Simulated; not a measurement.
**Single-point calculation, with input and output: Al2Ru**

The run: single-point calculation of Al2Ru (6 atoms in the cell). Method and program: DFT PBE, scalar-relativistic, plane waves, PAW, PAW set soft_1, no spin polarisation.

The structure derives from a Materials Project entry. Figures and captions count atoms from 1; the log counts them from 0 in places.

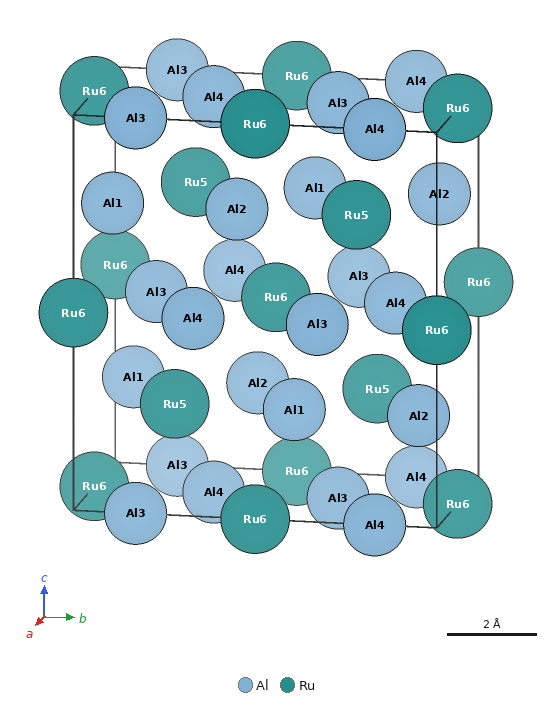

*The structure (spheres-only view of the cell 4 times as large as that of the calculation, set on its symmetry axes, seen slightly off an axis; atoms are numbered from 1 in the order of the input).*

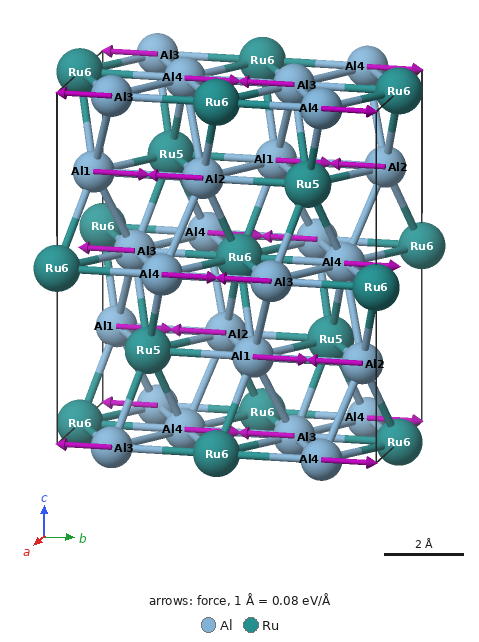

*Forces on the atoms as pink arrows (ball-and-stick view of the cell 4 times as large as that of the calculation, set on its symmetry axes, seen slightly off an axis; atoms are numbered from 1 in the order of the input).*

The largest act on all 4 Al atoms (0.12 eV/Å). The geometry is not a stationary point of this energy.

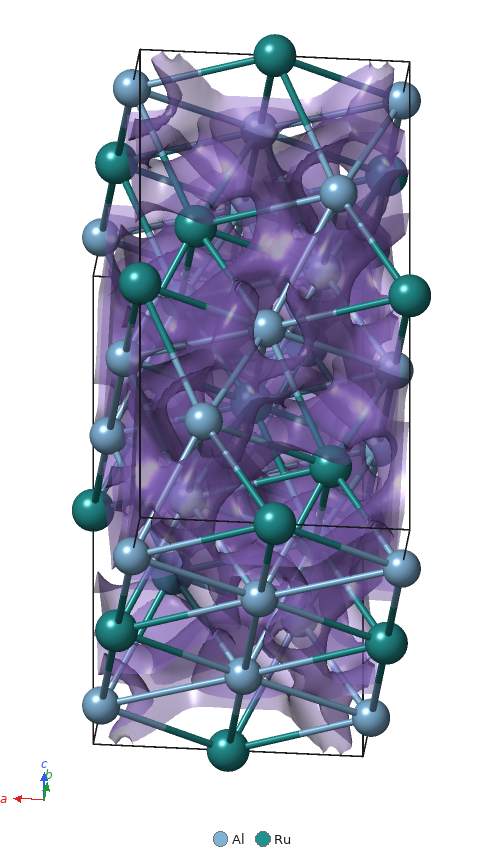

*Isosurface of the electron localisation function at 0.5 (purple), seen at an oblique angle. Core shells and regions of very low density are left out. Sticks mark near contacts. The outline is the cell set on symmetry axes.*

Along the contacts the grid gives the following. Al–Ru (2.67 Å): the ELF is about 0.40 at the midpoint (no localised pair between them). Al–Al (2.70 Å): the ELF peaks at about 0.65 between the atoms. Core electrons are frozen (PAW), so the fields are smoothed inside the atomic spheres.

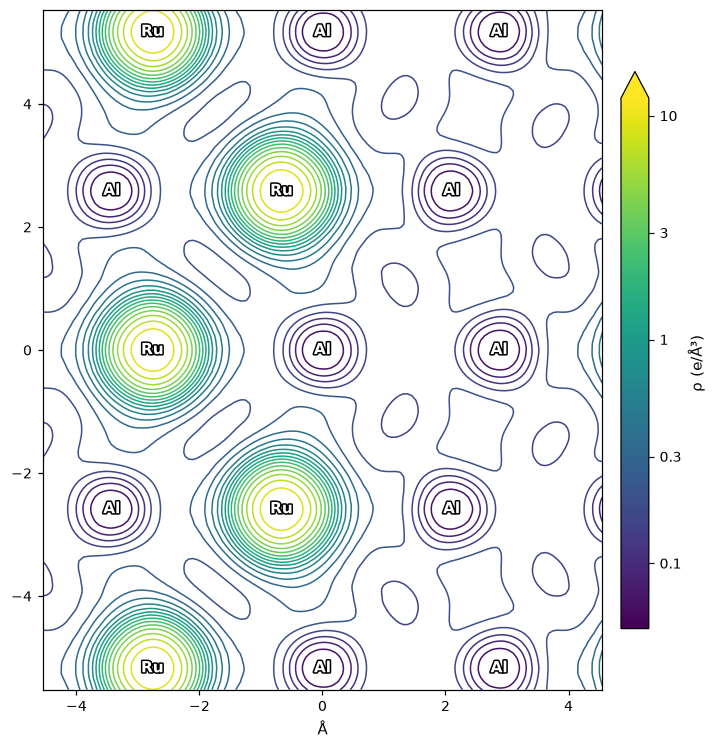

*Valence charge density (pseudo) on the (101) plane of the conventional cell.*

The section cuts through Al and Ru sites. Al–Ru (2.67 Å): ρ at the midpoint is about 0.33 e/Å³. Al–Al (2.70 Å): the density is about 0.23 e/Å³ at the midpoint. Al–Ru (2.76 Å): ρ is about 0.28 e/Å³ halfway. Al–Al (2.87 Å): ρ is about 0.18 e/Å³ halfway. Away from the nuclei the density in this plane falls to 0.14 e/Å³ at its lowest.

The input and output of the run follow.

## The input
```yaml
crystal:
  lattice:
    - [0.0, 4.1974958978, 4.6055765651]
    - [2.3533654995, 0.0, 4.6055765651]
    - [2.3533654995, 4.1974958978, 0.0]
  atoms:
    - { symbol: Al, position: [0.0790113813, 0.4209886187, 0.0790113813] }
    - { symbol: Al, position: [0.4209886187, 0.0790113813, 0.4209886187] }
    - { symbol: Al, position: [0.1709886187, 0.8290113813, 0.1709886187] }
    - { symbol: Al, position: [0.8290113813, 0.1709886187, 0.8290113813] }
    - { symbol: Ru, position: [0.75, 0.75, 0.75] }
    - { symbol: Ru, position: [0.5, 0.5, 0.5] }
basis:
  ecutwfc: 420
kpoints:
  mp_grid: { grid: [10, 10, 10] }
hamiltonian:
  xc: pbe
  pseudopotentials: { kind: paw, paw: { folder: soft_1 } }
scf:
  occupations: { method: gaussian, width: 0.03 }
output:
  forces: true
  stress: true
  eigenvalues: true
  write_density: true
  write_potential: true
  elf: true
  volumetric_format: npy
```

Run as:
```bash
dft run input.yaml --threads 4 --pin off --max-ram 8192MiB --backend cpu --events-out ev --progress --plain --runs-dir out
```

## What the program printed
```
Engine: dft, x86_64-unknown-linux-gnu
Pseudopotentials: kind: paw
Pseudopotential: Al, paw, valence charge 3, recommended cutoff 420 eV (normal), [file]
Pseudopotential: Ru, paw, valence charge 16, recommended cutoff 420 eV (normal), [file]
Functional definition: PBE
  parameter kappa = 0.804
  parameter beta = 0.06672455060314922
  exchange = pbe_x(kappa = kappa, mu = beta*pi^2/3)
  correlation = pbe_c(beta = beta)
Crystal: 6 atoms, lattice volume = 90.990 Å³
Basis set: ecut = 420 eV, 1767 PW (Γ), exchange–correlation on 90×72×72 points (8 copies of the dense FFT grid, shifted against one another)
Bands: 28, of which v1, the nominal top of the filled ones, is band 22 counted from 1 (21 counted from 0)
Symmetry: 8 space group operations
Space group: Fddd (ITA 70), of the structure as read, at distance tolerance 4.5e-5 Å
k-points: 171 of 1000
Non-local potential: Al, projectors of the file, l = 0: 2, l = 1: 2, l = 2: 1
Non-local potential: Ru, projectors of the file, l = 0: 3, l = 1: 2, l = 2: 2, l = 3: 1
PAW form: soft (Blöchl's): semilocal exchange-correlation on the pseudo side does not see the compensation charge
PAW one-centre angular grid: Al, 110 points (default); XC on 64 Gauss nodes
PAW one-centre angular grid: Ru, 590 points (default); XC on 64 Gauss nodes
Initial density: superposition of atomic densities (chi_scale 0.1, normalization cell, long waves kept (reshape's long-wave potential 0.00 eV rms))
Initial wavefunctions: pseudopotential atomic-orbital guess
Functional: x = pbe(κ = 0.804, μ = 0.2195149727645171), c = pbe(β = 0.06672455060314922)
SCF iter   1: F=—  HF=-13914.294324 eV  |F-HF|=—  |Δ(HF+E_count)|=         —  Δρ=1.15e-1  dr2=1.78e1  ethr=3.10e-3  ⟨swp⟩=7.0  Hψ=22104  notcnv=0
preconditioner: auto → none  [insulator: Δε(μ)=0.965 eV  Ē_g=6.068 eV  σ=0.030 eV  W_gap=1.00  n_scr=16 (ndim 8)  ℏωp=20.6 eV  f_vac=0.000  D(μ)=0.00/eV (n_scr^D=0)  ε∞_Penn≈12.5]
SCF iter   2: F=—  HF=-13911.404632 eV  |F-HF|=—  |Δ(HF+E_count)|=    2.89e0  Δρ=2.31e-2  dr2=4.59e-1  ethr=3.10e-3  ⟨swp⟩=2.6  Hψ=10878  notcnv=0  defer=269
SCF iter   3: F=—  HF=-13911.309702 eV  |F-HF|=—  |Δ(HF+E_count)|=   9.49e-2  Δρ=6.56e-3  dr2=2.05e-2  ethr=1.04e-3  ⟨swp⟩=2.1  Hψ=6734  notcnv=0  defer=266
SCF iter   4: F=—  HF=-13911.303679 eV  |F-HF|=—  |Δ(HF+E_count)|=   6.02e-3  Δρ=5.20e-4  dr2=2.89e-4  ethr=4.66e-5  ⟨swp⟩=2.9  Hψ=8181  notcnv=0  defer=267
SCF iter   5: F=—  HF=-13911.303651 eV  |F-HF|=—  |Δ(HF+E_count)|=   2.84e-5  Δρ=9.72e-5  dr2=5.82e-6  ethr=6.56e-7  ⟨swp⟩=2.1  Hψ=6142  notcnv=0  defer=267
SCF iter   6: F=—  HF=-13911.303650 eV  |F-HF|=—  |Δ(HF+E_count)|=   9.02e-7  Δρ=1.65e-5  dr2=2.05e-7  ethr=1.32e-8  ⟨swp⟩=2.1  Hψ=6814  notcnv=0  defer=267
SCF iter   7: F=-13911.303650 eV  HF=-13911.303650 eV  |F-HF|=3.55e-10  |Δ(HF+E_count)|=   4.40e-8  Δρ=2.08e-6  dr2=1.87e-9  ethr=2.27e-10  ⟨swp⟩=12.9  Hψ=30588  notcnv=0
SCF 1 converged in 7 iterations: F = -13911.303650 eV  dr2 = 1.87e-9
  greatest PAW one-centre occupation: 1.000 electrons in one spin orbital (limit 2), on the Ru atom at site 5 (counted from 0), in its partial waves of l = 0
SCF converged after 7 iterations
Free energy (F): -13911.303650 eV
Harris-Foulkes:  -13911.303650 eV  (|F-HF|=3.55e-10)
Internal energy: -13911.303529 eV  (E = F + TS)
E sigma→0 (E₀):  -13911.303590 eV
Entropy (-TS):   -0.000121 eV (-0.020 meV/atom)
Fermi energy:    12.507193 eV
--- Per-component energies (eV) ---
  E_band       = -350.575760
  E_kinetic    = 1011.253027
  E_local      = -4388.776079  (includes V_loc(G=0)·N_el)
  E_nonlocal   = 867.670124
  E_hartree    = 1647.928902
  E_xc         = -490.909708
  E_vxc        = -546.758421  (∫ρ·V_xc dr)
  E_paw        = -8882.899751  (= ΣΔE_a)
  E_vpaw       = -589.825278  (= ΣTr[D̂ρ^β])
  E_aug_tail   = 0.001309  (compensation charges beyond the density's cutoff)
  E_ewald      = -3675.571352
  E_smearing   = -0.000121  (= −TS)
  E_closure    = 0.000000  (closes the sum)
  Σ components = -13911.303650   (vs F -13911.303650, Δ=0.00e0)
--- Forces (eV/Å), atoms counted from 1 ---
  atom   1  Al     0.00000000     0.11892664     0.00000000
  atom   2  Al     0.00000000    -0.11892664     0.00000000
  atom   3  Al     0.00000000    -0.11892664     0.00000000
  atom   4  Al     0.00000000     0.11892664     0.00000000
  atom   5  Ru     0.00000000     0.00000000     0.00000000
  atom   6  Ru     0.00000000     0.00000000     0.00000000
  max |Σ_I F_I| component: 1.39e-17 eV/Å
--- Stress (GPa, compression-positive) ---
       -3.923483       0.000000       0.000000
        0.000000     -13.041980       0.000000
        0.000000       0.000000     -15.004697
  P = ⅓ Tr σ = -10.6567 GPa (-106.567 kbar)
--- Band table (eV; the first three rows and the last of 171) ---
  k-point 0: bands = ["-60.0013", "-59.9948", "-30.0981", "-30.0461", "-30.0179", "-29.9766", "-29.9642", "-29.9583", "2.1221", "6.5992", "8.2768", "8.3370", "8.8247", "9.2120", "9.4779", "9.4903", "9.5046", "9.6801", "10.8732", "11.0668", "11.3325", "12.7009", "13.8139", "14.6790", "14.8230", "14.8292", "14.9874", "15.7240"]
  k-point 1: bands = ["-60.0012", "-59.9949", "-30.0973", "-30.0478", "-30.0167", "-29.9776", "-29.9637", "-29.9584", "2.2346", "6.6044", "7.9289", "8.3128", "8.5447", "9.4058", "9.4996", "9.6001", "9.6627", "9.8911", "10.7045", "11.1193", "11.3024", "12.2088", "13.8587", "13.9430", "14.5151", "14.7526", "15.0960", "16.0130"]
  k-point 2: bands = ["-60.0009", "-59.9952", "-30.0953", "-30.0519", "-30.0137", "-29.9800", "-29.9627", "-29.9586", "2.5677", "6.5873", "7.3271", "8.0308", "8.5492", "9.2578", "9.4412", "9.6712", "9.9976", "10.4323", "10.5783", "10.9409", "11.2338", "11.5201", "13.2349", "13.8524", "14.3342", "14.3423", "15.4538", "16.1918"]
  k-point 170: bands = ["-59.9980", "-59.9980", "-30.0728", "-30.0728", "-30.0023", "-30.0023", "-29.9563", "-29.9563", "3.8698", "3.8698", "7.9023", "7.9023", "9.0787", "9.0787", "9.4644", "9.4644", "10.2530", "10.2530", "10.9384", "10.9384", "11.5175", "11.5175", "14.4385", "14.4385", "14.6499", "14.6499", "15.7053", "15.7053"]
```

## Key numbers

- outcome: converged
- space group (tolerance 0.01 Å): Fddd (70)
- electrons treated: 44
- free energy: −13911.3037 eV
- Fermi energy: 12.507 eV
- gap on the k-point mesh: none (metallic)
- pressure: −10.66 GPa
- largest force (length of the vector): 0.119 eV/Å
- hardware: 4 threads of Intel Xeon @ 2.50GHz (Skylake/Cascade Lake), 32 GiB of memory available, shared host
- wall time: 7.4 s (CPU time 28 s)
- peak memory: 0.7 GiB
